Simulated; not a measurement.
# Reflection and absorption of ZnS

ZnS in the cubic space group F4̄3m, with a = 5.404 Å. The program computed the response with PBEsol and spin–orbit coupling, for independent particles, on a mesh of 12 × 12 × 12 k-points with the bands interpolated in between, with Gaussian lines of 0.17 eV full width. The curves follow from the dielectric function.

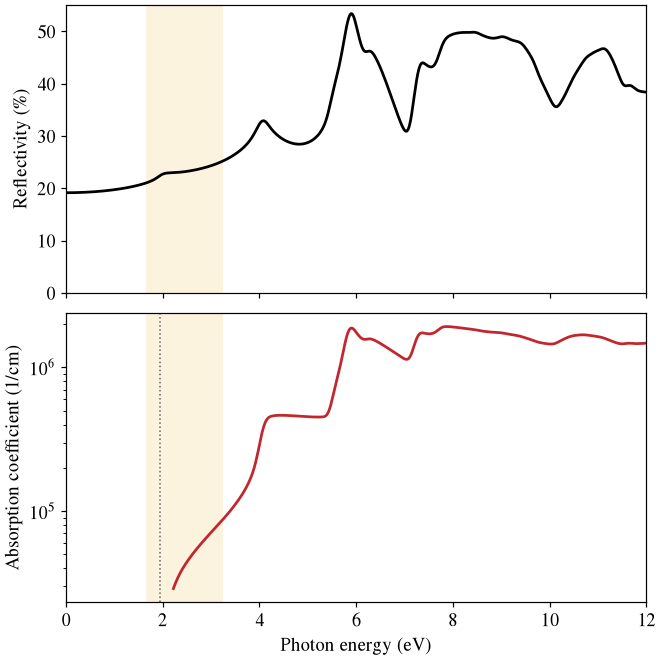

At normal incidence a surface in air reflects 19.7 % of light of 1.0 eV. In the range shown reflectivity peaks at 5.9 eV with 53 %. The dotted line marks the smallest vertical gap, 1.95 eV. The absorption curve is drawn from 2.2 eV on, since nearer the gap the width of the lines shapes it. At 3.0 eV the coefficient is 71000 per cm, so the intensity falls to 1/e within 141 nm. Visible light is shaded.

Excitons are missing, so measured absorption is stronger near its onset. Local fields are left out too. Since PBEsol tends to underestimate gaps, a measured spectrum probably starts at higher energy, and what the run absorbs below the true gap is an error of the functional.

The run (SCF, optical response and bands, PBEsol, spin-orbit, ZnS, 2 atoms, k-mesh 7×7×7, cutoff 420 eV, dense mesh 12×12×12) took 35 s on 4 threads of Arm Neoverse V1, shared host.
